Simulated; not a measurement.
**Single-point calculation of C$_{3}$H$_{8}$Mg (charge +1)**

The run: single-point calculation of C$_{3}$H$_{8}$Mg, charge +1, multiplicity 2. Method and program: UKS PBE0-D4/def2-SVP.

The geometry comes from this level: PBE-D4/def2-SVP.

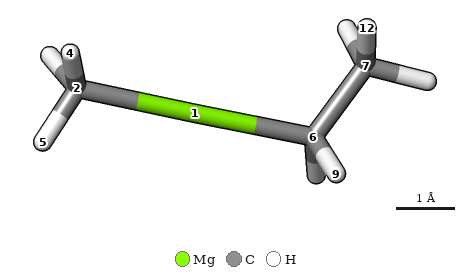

Fig. 1: The structure (stick view, seen at a tilt; atoms are numbered from 1 in the order of the input). Sticks mark near contacts. Bond lengths as drawn: C–C 1.54 Å, C–H 1.11 Å and C–Mg 2.11 to 2.13 Å.

**Input file**
```yaml
crystal:
  periodic: [false, false, false]
  atoms:
    - {symbol: Mg, position_ang: [-0.280067, -0.396312, 0.753150]}
    - {symbol: C, position_ang: [-0.285756, -0.411779, 2.864123]}
    - {symbol: H, position_ang: [-0.725588, 0.517723, 3.287744]}
    - {symbol: H, position_ang: [0.739741, -0.502311, 3.284875]}
    - {symbol: H, position_ang: [-0.876226, -1.261146, 3.271931]}
    - {symbol: C, position_ang: [-0.260309, -0.357311, -1.375101]}
    - {symbol: C, position_ang: [0.552628, 0.780018, -2.022048]}
    - {symbol: H, position_ang: [-1.316228, -0.314644, -1.730444]}
    - {symbol: H, position_ang: [0.116298, -1.342353, -1.736858]}
    - {symbol: H, position_ang: [0.529273, 0.754239, -3.135985]}
    - {symbol: H, position_ang: [0.180147, 1.785438, -1.727529]}
    - {symbol: H, position_ang: [1.626076, 0.748427, -1.733847]}
basis:
  gaussian: {orbitals: def2-SVP}
total_charge: 1
magnetization: {spin_polarized: true, initial_magnetization: 1}
hamiltonian: {xc: pbe0, dispersion: d4}
output: {orbitals: {seedname: orbitals}}
```

Launched with:
```bash
dft run in.yaml --threads 4 --pin off --events-out ev --progress --plain --max-ram 3916MiB
```

**The program's output**
```
Functional definition: PBE0
  name "PBE0"
  cite "Adamo & Barone, J. Chem. Phys. 110, 6158 (1999) doi:10.1063/1.478522"
  cite "Perdew, Burke & Ernzerhof, Phys. Rev. Lett. 77, 3865 (1996) doi:10.1103/PhysRevLett.77.3865"
  parent pbe
  parameter a = 0.25
  parameter kappa = 0.804
  parameter beta = 0.06672455060314922
  exchange = (1 - a)*pbe_x(kappa = kappa, mu = beta*pi^2/3) + a*exact_x
  correlation = pbe_c(beta = beta)
1129 factors; their error is unknown
mean field evaluation 1: about -8651.0939 eV, gradient 5.2e1 eV
mean field evaluation 2: about -8641.4326 eV, gradient 6.4e1 eV
mean field evaluation 4: about -8665.1457 eV, gradient 1.2e1 eV
mean field evaluation 8: about -8666.0417 eV, gradient 1.3e-1 eV
mean field evaluation 16: about -8666.1240 eV, gradient 7.4e-4 eV
mean field -8666.12398451 eV, -318.4741823210 hartree, gradient 7.4e-5 eV, S^2 0.773738; 0 other end points of the search recorded, 0 dependent functions left out
reference -8666.12402191 eV, -318.4741836954 hartree; 19, 18 occupied and 81, 82 virtual orbitals, 1129 factors
Total energy: -8666.23454011 eV, -318.4782451642 hartree
```

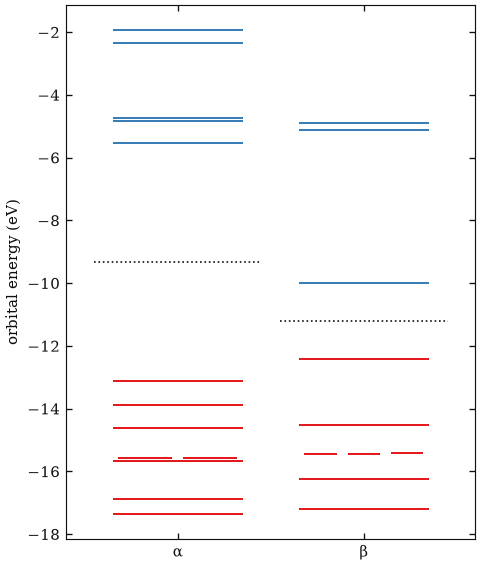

Fig. 2: Orbital energies near the frontier for α and β spins; the dotted line parts filled from empty levels, and levels within 0.02 eV of each other stand side by side. α: highest filled −13.11 eV, lowest empty −5.53 eV, 7.58 eV apart; β: highest filled −12.43 eV, lowest empty −10.00 eV, 2.43 eV apart.

**Summary**

| quantity | value |
| --- | --- |
| outcome | converged |
| total energy | −8666.2345 eV |
| mean-field energy | −8666.1240 eV |
| dispersion energy | −0.1105 eV |
| ⟨S²⟩ | 0.774 |
| SCF solution under orbital rotations | stable |
| HOMO (either spin) | −12.43 eV |
| LUMO (either spin) | −10.00 eV |
| hardware | 4 threads of Intel Xeon @ 2.50GHz, 180 GiB of memory available, shared host |
| wall time | 3.1 s (CPU time 10 s) |
| peak memory | 0.25 GiB |
